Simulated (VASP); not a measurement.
# MnPt seen along its three axes

MnPt, tetragonal, space group P4/mmm (No. 123); a = 2.706 Å and c = 3.665 Å. This is the relaxed structure, by LDA in VASP.

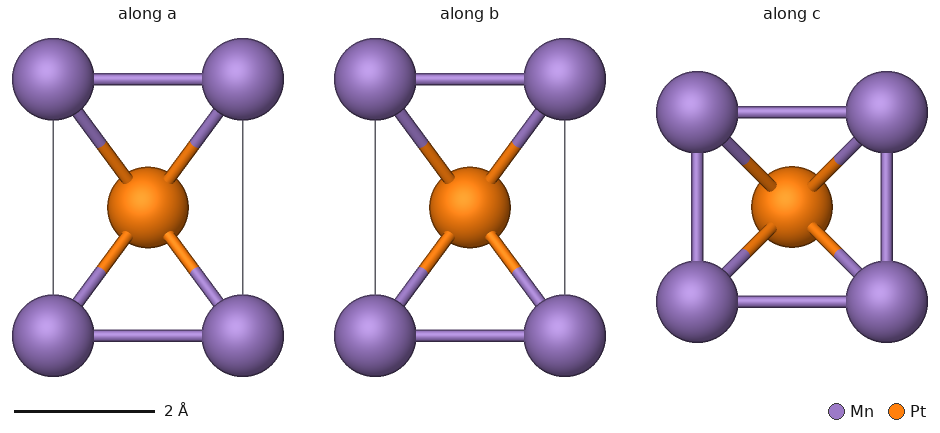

Down c the outline of the cell is a square, 2.71 Å on a side. The other two views show the cell's height c = 3.66 Å.

Atoms that lie behind one another merge in such a view: the 9 balls drawn show at 5 places down a, 5 places down b and 5 places down c.

The relaxed cell's volume is 8.4 % smaller than the measured one.

Run time: 49 s on 4 MPI ranks of Intel Xeon 6975P-C (Granite Rapids), shared host (VASP, cell relaxation, LDA, spin-polarised, MnPt, 4 atoms, k-mesh 10×10×7, cutoff 400 eV).
